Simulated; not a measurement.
**SmO: density, localisation and related maps**

Input file:

```
crystal:
  lattice:
    - [0.0, 2.54910906, 2.54910906]
    - [2.54910906, 0.0, 2.54910906]
    - [2.54910906, 2.54910906, 0.0]
  atoms:
    - { symbol: Sm, position: [0.0, 0.0, 0.0], spin: 5.0 }
    - { symbol: O, position: [0.5, 0.5, 0.5] }
hamiltonian:
  xc: pbesol
  pseudopotentials: { kind: paw }
magnetization:
  spin_polarized: true
kpoints:
  mp_grid: { grid: [9, 9, 9] }
scf:
  occupations: { method: fermi_dirac, width: 0.05 }
output:
  forces: true
  stress: true
  eigenvalues: true
  write_density: true
  write_potential: true
  elf: true
  volumetric_format: npy
```

Run with:

```sh
dft run input.yaml --threads 2 --pin off --max-ram 5632MiB --backend cpu --events-out ev --progress --plain --runs-dir out
```

Below, planes, directions and counts refer to the conventional cell (a = 5.10 Å, b = 5.10 Å, c = 5.10 Å, α = 90.00°, β = 90.00°, γ = 90.00°).

Space group Fm-3m; computed pressure about −9 GPa in this cell; the SCF solution may not be the lowest one; no Hubbard U on the f states and no spin–orbit coupling; the program warned that an open shell was started evenly filled; spin-polarised.

Level of theory: Kohn-Sham DFT of a periodic cell, PBEsol, built-in PAW.

Core electrons are frozen (PAW), and the valence fields are smoothed inside the atomic spheres.

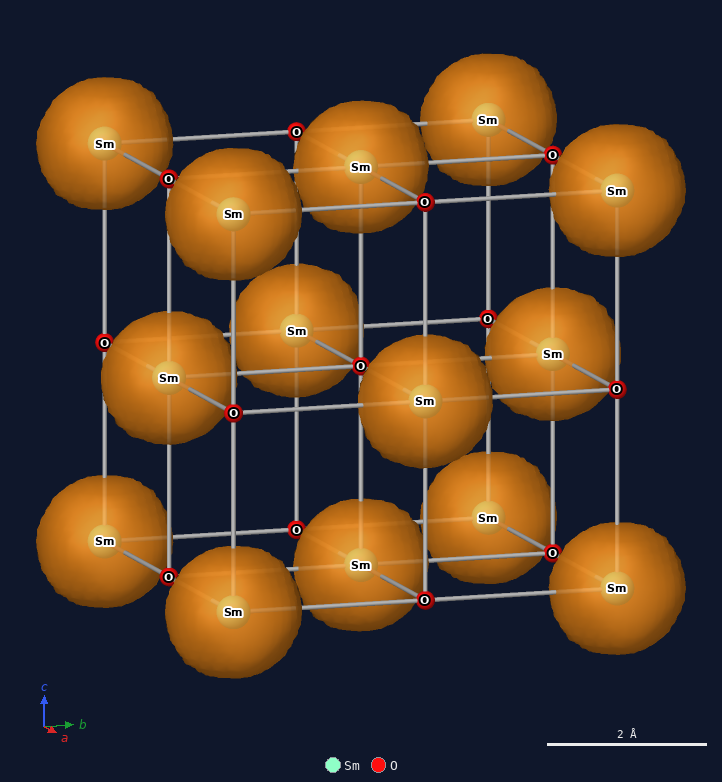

Figure 1. Isosurface of the spin density at +0.3 e/Å³ (orange), seen slightly off an axis. Sticks mark near contacts.

Question: Where is the spin, and how is it ordered?

Answer: The spin density sits on Sm: +5.5 μB (×4) in one cell of 8 atoms, with smaller moments on O (up to −0.09 μB): parallel moments, as they must be, since the calculation's own cell holds one magnetic site. The cell of the calculation (2 atoms) carries 5.9 μB of net spin moment.

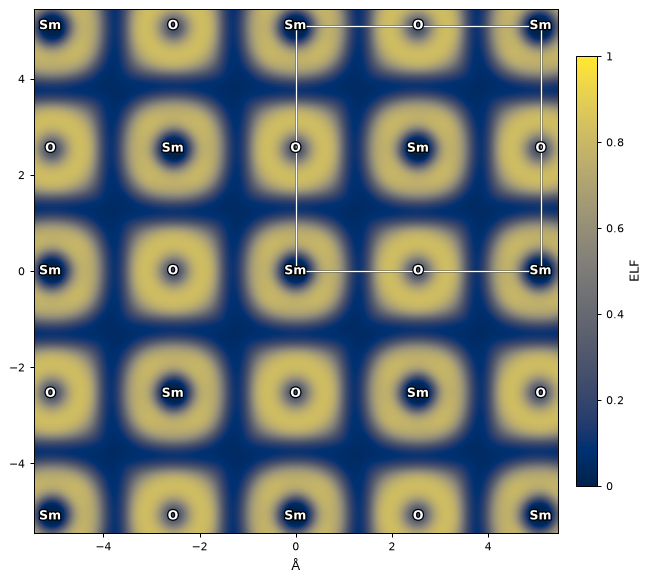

Figure 2. ELF on the (100) plane of the conventional cell.

Question: Describe what can be read from this map.

Answer:
- The section cuts through Sm and O sites.
- Sm–O (2.55 Å): the ELF is about 0.10 at the midpoint: no localised pair shows between them.
- The features right at Sm lie inside the PAW spheres, where the map follows smoothed inner orbitals and isn't to be read closely.

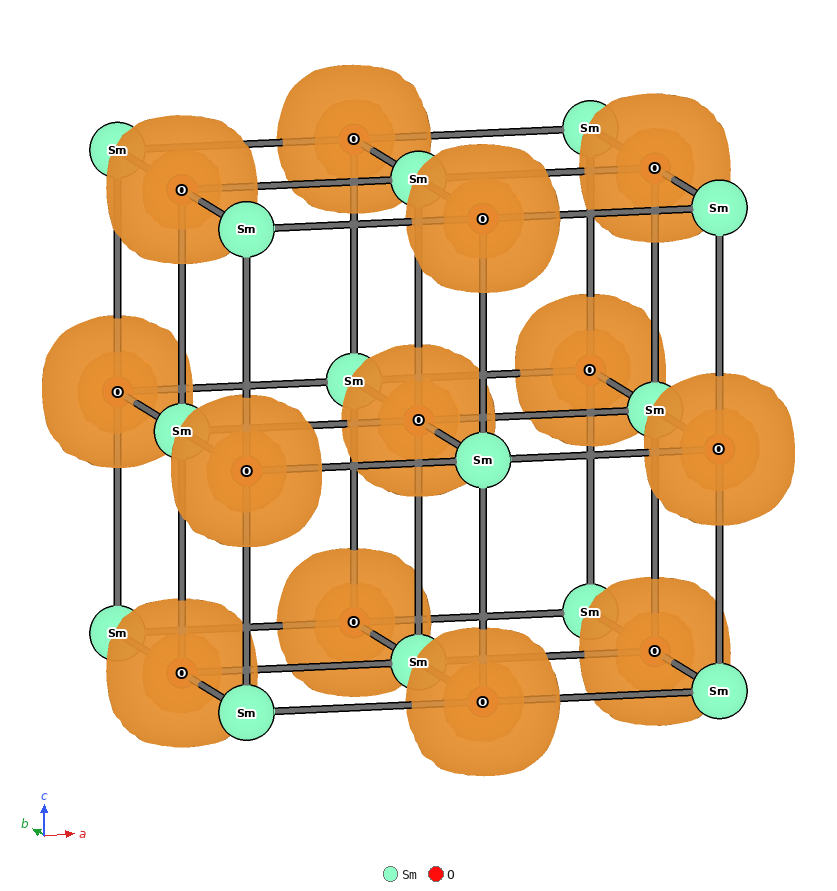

Figure 3. Isosurface of the electron localisation function at 0.75 (orange), seen slightly off an axis. Core shells and regions of very low density are left out. Sticks mark near contacts.

Question: Describe the localisation domains.

Answer: At this value the surface marks out four regions wrapped around O (the valence shell of each), counted in one cell of 8 atoms. Regions shared between cells count once.

Run time: the PBEsol single point behind this (2 atoms in its input) took 6.5 s (wall time) on 2 threads of Arm Neoverse V1, with a peak memory of 0.33 GiB. The host was shared, so the time is rough. The program was a development build.
